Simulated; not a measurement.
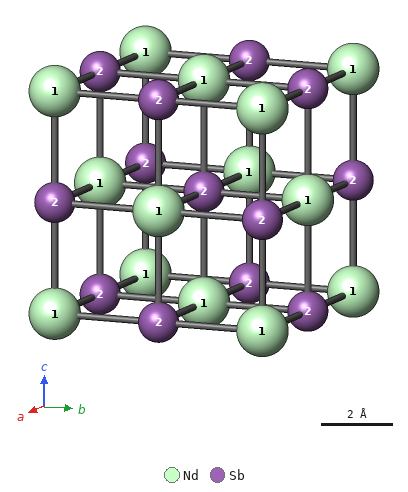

Figure 1. The input geometry (ball-and-stick view of the cell 4 times as large as that of the calculation, set on its symmetry axes, seen slightly off an axis; atoms are numbered from 1 in the order of the input).

# Run report: NdSb, single-point calculation

System: NdSb (2 atoms in the cell).
Method: DFT r2SCAN, scalar-relativistic, plane waves, PAW, no spin polarisation.

The structure derives from an entry of the Crystallography Open Database. Figures and captions count atoms from 1; the log counts them from 0 in places.

### Input file
```yaml
crystal:
  lattice:
    - [0.0, 3.2113686303, 3.2113686303]
    - [3.2113686303, 0.0, 3.2113686303]
    - [3.2113686303, 3.2113686303, 0.0]
  atoms:
    - { symbol: Nd, position: [0.0, 0.0, 0.0] }
    - { symbol: Sb, position: [0.5, 0.5, 0.5] }
basis:
  ecutwfc: 500
  ecutrho_ratio: 4
kpoints:
  mp_grid: { grid: [10, 10, 10] }
hamiltonian:
  xc: r2scan
scf:
  occupations: { method: gaussian, width: 0.05 }
output:
  forces: true
  stress: true
  eigenvalues: true
```

Command:
```bash
dft run input.yaml --threads 4 --pin off --max-ram 10240MiB --backend cpu --events-out ev --progress --plain --runs-dir out
```

### Output
```
band count auto-derived: 23 (N_el = 29.0; filled up to band 15; 19 by the electrons, moments and atoms)
Engine: dft, x86_64-unknown-linux-gnu
Pseudopotentials: kind: paw
Pseudopotential: Nd, paw, valence charge 14, recommended cutoff 500 eV (meta_gga), Nd.paw
Pseudopotential: Sb, paw, valence charge 15, recommended cutoff 500 eV (meta_gga), Sb.paw
Functional definition: r2SCAN
  parameter k0 = 0.174
  parameter k1 = 0.065
  parameter a1 = 4.9479
  exchange = r2scan_x(k0 = k0, k1 = k1, a1 = a1)
  correlation = r2scan_c
Crystal: 2 atoms, lattice volume = 66.237 Å³
Basis set: ecut = 500 eV, 1687 PW (Γ), exchange–correlation on 144×144×144 points (64 copies of the dense FFT grid, shifted against one another)
Bands: 23, of which v1, the nominal top of the filled ones, is band 15 counted from 1 (14 counted from 0)
Symmetry: 48 space group operations
Space group: Fm-3m (ITA 225), of the structure as read, at distance tolerance 4.0e-5 Å
k-points: 47 of 1000
Non-local potential: Nd, projectors of the file, l = 0: 3, l = 1: 2, l = 2: 2, l = 3: 3
Non-local potential: Sb, projectors of the file, l = 0: 2, l = 1: 2, l = 2: 2, l = 3: 2
PAW form: soft (Blöchl's): semilocal exchange-correlation on the pseudo side does not see the compensation charge
PAW frozen core: Nd, regenerated for the run's functional (the file was generated under x = pbe(κ = 0.804, μ = 0.2195149727645171), c = pbe(β = 0.06672455060314922))
PAW frozen core: Sb, regenerated for the run's functional (the file was generated under x = pbe(κ = 0.804, μ = 0.2195149727645171), c = pbe(β = 0.06672455060314922))
PAW one-centre angular grid: Nd, 2702 points (default); XC on 224 Gauss nodes
PAW one-centre angular grid: Sb, 590 points (default); XC on 160 Gauss nodes
Initial density: superposition of atomic densities (chi_scale 0.1, normalization cell, long waves kept (reshape's long-wave potential 0.00 eV rms))
Initial wavefunctions: pseudopotential atomic-orbital guess
Functional: x = r2scan, c = r2scan; τ floored in thin density (d = 2e-4 eV/Å³)
SCF iter   1: F=—  HF=-13844.168487 eV  |F-HF|=—  |Δ(HF+E_count)|=         —  Δρ=3.27e-2  dr2=1.25e0  dr2_τ=1.81e-2  ethr=3.10e-3  ⟨swp⟩=5.8  Hψ=4739  notcnv=0
preconditioner: auto → Kerker (q_TF=auto, 2.377 Å⁻¹)  [metal: Δε(μ)=0.000 eV  Ē_g=3.280 eV  σ=0.050 eV  W_gap=0.00  n_scr=14 (ndim 8)  ℏωp=15.1 eV  f_vac=0.000  D(μ)=80.88/eV (n_scr^D=3694)]
SCF iter   2: F=—  HF=-13843.380900 eV  |F-HF|=—  |Δ(HF+E_count)|=   7.88e-1  Δρ=1.74e-2  dr2=2.99e-1  dr2_τ=3.45e-3  ethr=3.10e-3  ⟨swp⟩=3.3  Hψ=2358  notcnv=0  defer=27
SCF iter   3: F=—  HF=-13843.221800 eV  |F-HF|=—  |Δ(HF+E_count)|=   1.59e-1  Δρ=5.44e-3  dr2=2.39e-2  dr2_τ=2.64e-4  ethr=1.03e-3  ⟨swp⟩=3.7  Hψ=2203  notcnv=0  defer=27
SCF iter   4: F=—  HF=-13843.224381 eV  |F-HF|=—  |Δ(HF+E_count)|=   2.58e-3  Δρ=2.21e-3  dr2=4.76e-3  dr2_τ=2.51e-4  ethr=8.25e-5  ⟨swp⟩=2.7  Hψ=2331  notcnv=0  defer=16
SCF iter   5: F=—  HF=-13843.220110 eV  |F-HF|=—  |Δ(HF+E_count)|=         —  Δρ=3.35e-2  dr2=1.15e-1  dr2_τ=1.62e-2  ethr=1.64e-5  ⟨swp⟩=2.6  Hψ=2086  notcnv=0  defer=13
Mixer restart at iter 5: flushing history
SCF iter   6: F=—  HF=-13843.882812 eV  |F-HF|=—  |Δ(HF+E_count)|=   6.63e-1  Δρ=9.34e-3  dr2=1.18e-2  dr2_τ=9.54e-4  ethr=1.64e-5  ⟨swp⟩=2.8  Hψ=2252  notcnv=0  defer=12
SCF iter   7: F=—  HF=-13843.913109 eV  |F-HF|=—  |Δ(HF+E_count)|=   3.03e-2  Δρ=1.46e-3  dr2=1.71e-3  dr2_τ=9.04e-6  ethr=1.64e-5  ⟨swp⟩=2.0  Hψ=2438  notcnv=0  defer=84
SCF iter   8: F=—  HF=-13843.909582 eV  |F-HF|=—  |Δ(HF+E_count)|=   3.53e-3  Δρ=5.33e-4  dr2=2.42e-4  dr2_τ=4.51e-5  ethr=5.88e-6  ⟨swp⟩=2.0  Hψ=2078  notcnv=0  defer=84
SCF iter   9: F=—  HF=-13843.909602 eV  |F-HF|=—  |Δ(HF+E_count)|=         —  Δρ=2.27e-4  dr2=6.50e-5  dr2_τ=7.02e-7  ethr=8.33e-7  ⟨swp⟩=2.0  Hψ=1614  notcnv=0  defer=84
Mixer restart at iter 9: flushing history
SCF iter  10: F=—  HF=-13843.909569 eV  |F-HF|=—  |Δ(HF+E_count)|=   3.29e-5  Δρ=1.30e-4  dr2=1.56e-5  dr2_τ=1.37e-6  ethr=2.24e-7  ⟨swp⟩=2.0  Hψ=2022  notcnv=0  defer=84
SCF iter  11: F=—  HF=-13843.909570 eV  |F-HF|=—  |Δ(HF+E_count)|=   9.74e-7  Δρ=7.83e-5  dr2=8.08e-6  dr2_τ=1.03e-7  ethr=5.39e-8  ⟨swp⟩=2.0  Hψ=1839  notcnv=0  defer=84
SCF iter  12: F=—  HF=-13843.909571 eV  |F-HF|=—  |Δ(HF+E_count)|=   1.10e-6  Δρ=2.14e-5  dr2=3.39e-7  dr2_τ=1.52e-9  ethr=2.79e-8  ⟨swp⟩=2.0  Hψ=1812  notcnv=0  defer=84
SCF iter  13: F=—  HF=-13843.909570 eV  |F-HF|=—  |Δ(HF+E_count)|=   9.81e-7  Δρ=8.27e-6  dr2=5.72e-8  dr2_τ=8.18e-10  ethr=1.17e-9  ⟨swp⟩=2.0  Hψ=1839  notcnv=0  defer=84
SCF iter  14: F=-13843.909570 eV  HF=-13843.909570 eV  |F-HF|=2.85e-8  |Δ(HF+E_count)|=   1.74e-7  Δρ=6.11e-6  dr2=2.78e-8  dr2_τ=5.35e-11  ethr=1.97e-10  ⟨swp⟩=8.3  Hψ=5137  notcnv=0
SCF 1 converged in 14 iterations: F = -13843.909570 eV  dr2 = 2.78e-8
  greatest PAW one-centre occupation: 0.993 electrons in one spin orbital (limit 2), on the Sb atom at site 1 (counted from 0), in its partial waves of l = 2
Symmetry: 12 space group operations
k-points: 116 of 1000
SCF iter   1: F=-13842.444681 eV  HF=-13844.168493 eV  |F-HF|=1.72e0  |Δ(HF+E_count)|=         —  Δρ=3.27e-2  dr2=1.25e0  dr2_τ=1.81e-2  ethr=3.10e-3  ⟨swp⟩=5.9  Hψ=11701  notcnv=0
preconditioner: auto → Kerker (q_TF=auto, 2.377 Å⁻¹)  [metal: Δε(μ)=0.000 eV  Ē_g=3.280 eV  σ=0.050 eV  W_gap=0.00  n_scr=14 (ndim 8)  ℏωp=15.1 eV  f_vac=0.000  D(μ)=80.89/eV (n_scr^D=3694)]
SCF iter   2: F=-13843.065943 eV  HF=-13843.380904 eV  |F-HF|=3.15e-1  |Δ(HF+E_count)|=   7.88e-1  Δρ=1.74e-2  dr2=2.99e-1  dr2_τ=3.45e-3  ethr=3.10e-3  ⟨swp⟩=3.3  Hψ=5907  notcnv=0  defer=57
SCF iter   3: F=-13843.209433 eV  HF=-13843.221759 eV  |F-HF|=1.23e-2  |Δ(HF+E_count)|=   1.59e-1  Δρ=5.44e-3  dr2=2.39e-2  dr2_τ=2.63e-4  ethr=1.03e-3  ⟨swp⟩=3.7  Hψ=5503  notcnv=0  defer=57
SCF iter   4: F=-13843.216180 eV  HF=-13843.224367 eV  |F-HF|=8.19e-3  |Δ(HF+E_count)|=   2.61e-3  Δρ=2.21e-3  dr2=4.75e-3  dr2_τ=2.50e-4  ethr=8.24e-5  ⟨swp⟩=2.6  Hψ=5706  notcnv=0  defer=32
SCF iter   5: F=-13843.954170 eV  HF=-13843.220108 eV  |F-HF|=7.34e-1  |Δ(HF+E_count)|=         —  Δρ=2.47e-2  dr2=5.92e-2  dr2_τ=1.53e-2  ethr=1.64e-5  ⟨swp⟩=2.7  Hψ=5231  notcnv=0  defer=24
Mixer restart at iter 5: flushing history
iteration 5: the lowest order of the open f orbitals that was found in this iteration's bands is taken; the next order that was found lies 1 meV over it there
SCF iter   6: F=-13843.960740 eV  HF=-13843.931984 eV  |F-HF|=2.88e-2  |Δ(HF+E_count)|=   7.12e-1  Δρ=6.68e-3  dr2=7.41e-3  dr2_τ=6.28e-4  ethr=1.64e-5  ⟨swp⟩=2.4  Hψ=5399  notcnv=0  defer=25
SCF iter   7: F=-13843.961589 eV  HF=-13843.964044 eV  |F-HF|=2.45e-3  |Δ(HF+E_count)|=   3.21e-2  Δρ=1.31e-3  dr2=1.43e-3  dr2_τ=1.37e-5  ethr=1.64e-5  ⟨swp⟩=2.0  Hψ=5257  notcnv=0  defer=295
SCF iter   8: F=-13843.962059 eV  HF=-13843.962218 eV  |F-HF|=1.58e-4  |Δ(HF+E_count)|=   1.83e-3  Δρ=5.20e-4  dr2=1.98e-4  dr2_τ=3.24e-5  ethr=4.94e-6  ⟨swp⟩=2.0  Hψ=5038  notcnv=0  defer=295
SCF iter   9: F=-13843.962162 eV  HF=-13843.962162 eV  |F-HF|=3.57e-7  |Δ(HF+E_count)|=         —  Δρ=2.15e-4  dr2=4.41e-5  dr2_τ=1.16e-6  ethr=6.82e-7  ⟨swp⟩=2.0  Hψ=5032  notcnv=0  defer=295
Mixer restart at iter 9: flushing history
SCF iter  10: F=-13843.962174 eV  HF=-13843.962171 eV  |F-HF|=2.98e-6  |Δ(HF+E_count)|=   8.98e-6  Δρ=1.18e-4  dr2=1.34e-5  dr2_τ=4.55e-7  ethr=1.52e-7  ⟨swp⟩=2.0  Hψ=3895  notcnv=0  defer=295
SCF iter  11: F=-13843.962175 eV  HF=-13843.962175 eV  |F-HF|=2.69e-7  |Δ(HF+E_count)|=   4.16e-6  Δρ=6.01e-5  dr2=4.65e-6  dr2_τ=1.23e-7  ethr=4.61e-8  ⟨swp⟩=2.0  Hψ=3790  notcnv=0  defer=295
SCF iter  12: F=-13843.962177 eV  HF=-13843.962178 eV  |F-HF|=1.18e-6  |Δ(HF+E_count)|=   2.91e-6  Δρ=2.18e-5  dr2=3.85e-7  dr2_τ=2.81e-9  ethr=1.60e-8  ⟨swp⟩=2.0  Hψ=4434  notcnv=0  defer=295
SCF iter  13: F=-13843.962177 eV  HF=-13843.962177 eV  |F-HF|=1.66e-7  |Δ(HF+E_count)|=   7.75e-7  Δρ=7.79e-6  dr2=5.21e-8  dr2_τ=7.11e-10  ethr=1.33e-9  ⟨swp⟩=2.0  Hψ=4441  notcnv=0  defer=295
SCF iter  14: F=-13843.962177 eV  HF=-13843.962177 eV  |F-HF|=3.35e-8  |Δ(HF+E_count)|=   1.24e-7  Δρ=7.64e-6  dr2=3.21e-8  dr2_τ=1.72e-10  ethr=1.80e-10  ⟨swp⟩=8.2  Hψ=12908  notcnv=0
SCF 2 converged in 14 iterations: F = -13843.962177 eV  dr2 = 3.21e-8
SCF converged after 14 iterations
Free energy (F): -13843.962177 eV
Harris-Foulkes:  -13843.962177 eV  (|F-HF|=3.35e-8)
Internal energy: -13843.917637 eV  (E = F + TS)
E sigma→0 (E₀):  -13843.939907 eV
Entropy (-TS):   -0.044540 eV (-22.270 meV/atom)
Fermi energy:    10.072948 eV
--- Per-component energies (eV) ---
  E_band       = -212.111896
  E_kinetic    = 566.550505
  E_local      = -2437.010013  (includes V_loc(G=0)·N_el)
  E_nonlocal   = 409.285980
  E_hartree    = 1062.504707
  E_xc         = -345.581918
  E_vxc        = -373.822879  (∫ρ·V_xc dr)
  E_paw        = -10423.486012  (= ΣΔE_a)
  E_vpaw       = -523.128972  (= ΣTr[D̂ρ^β])
  E_aug_tail   = -0.000001  (compensation charges beyond the density's cutoff)
  E_vtau       = 20.998058  (kinetic-family band-sum trace: ∫τ·v_τ [+ j·A + Jᵃ·Aᵃ] dr)
  E_ewald      = -2676.827991
  E_core_change = 0.647106  (= ΣΔE_core)
  E_smearing   = -0.044540  (= −TS)
  E_closure    = 0.000000  (closes the sum)
  Σ components = -13843.962177   (vs F -13843.962177, Δ=0.00e0)
--- Forces (eV/Å), atoms counted from 1 ---
  atom   1  Nd    -0.00000000    -0.00000000    -0.00000000
  atom   2  Sb     0.00000000     0.00000000     0.00000000
  max |Σ_I F_I| component: 6.52e-29 eV/Å
--- Stress (GPa, compression-positive) ---
       -1.397117      -0.452366       0.452366
       -0.452366      -1.397117      -0.452366
        0.452366      -0.452366      -1.397117
  P = ⅓ Tr σ = -1.3971 GPa (-13.971 kbar)
--- Band table (eV; the first three rows and the last of 116) ---
  k-point 0: bands = ["-28.1964", "-18.4432", "-18.4432", "-18.4153", "-18.4153", "-18.4052", "-8.9864", "-8.9593", "-8.9593", "0.4704", "9.4727", "9.4727", "9.6903", "10.2378", "10.8966", "10.8966", "11.1571", "11.6871", "11.7071", "11.7071", "11.7693", "11.7693", "11.9707"]
  k-point 1: bands = ["-28.1955", "-18.4435", "-18.4434", "-18.4152", "-18.4152", "-18.4050", "-8.9923", "-8.9752", "-8.9591", "0.5756", "9.2535", "9.3848", "9.5620", "10.1599", "10.6181", "10.6943", "11.1314", "11.2144", "11.3047", "11.3649", "11.9118", "11.9315", "12.2598"]
  k-point 2: bands = ["-28.1930", "-18.4443", "-18.4440", "-18.4150", "-18.4148", "-18.4045", "-9.0417", "-8.9816", "-8.9586", "0.8672", "8.4833", "9.0989", "9.1876", "10.0646", "10.2493", "10.3247", "11.0316", "11.0914", "11.1449", "11.1834", "12.2984", "12.3277", "12.5423"]
  k-point 115: bands = ["-28.1846", "-18.4444", "-18.4400", "-18.4141", "-18.4128", "-18.4027", "-9.1004", "-9.0622", "-9.0299", "1.5316", "7.7468", "8.2986", "8.4790", "10.0299", "10.0447", "10.0849", "10.9568", "11.0063", "11.0688", "11.1799", "13.0467", "13.0973", "14.2295"]
```

### Key numbers

```json
{"quantity": "outcome", "value": "converged"}
{"quantity": "space group (tolerance 0.01 Å)", "value": "Fm-3m (225)"}
{"quantity": "electrons treated", "value": "29"}
{"quantity": "free energy", "value": "−13843.9622 eV"}
{"quantity": "Fermi energy", "value": "10.073 eV"}
{"quantity": "gap on the k-point mesh", "value": "none (metallic)"}
{"quantity": "pressure", "value": "−1.40 GPa"}
{"quantity": "largest force (length of the vector)", "value": "under 0.001 eV/Å"}
{"quantity": "hardware", "value": "4 threads of Intel Xeon @ 2.70GHz, 189 GiB of memory available, shared host"}
{"quantity": "wall time", "value": "31 s (CPU time 1.8 min)"}
{"quantity": "peak memory", "value": "0.69 GiB"}
```

### Notes

The program warns: the search outside the symmetry group is no proof of a minimum. The f shell of Nd is treated without spin polarisation, U or localised f states, so volume, moduli and energies can differ much from those of the real material.
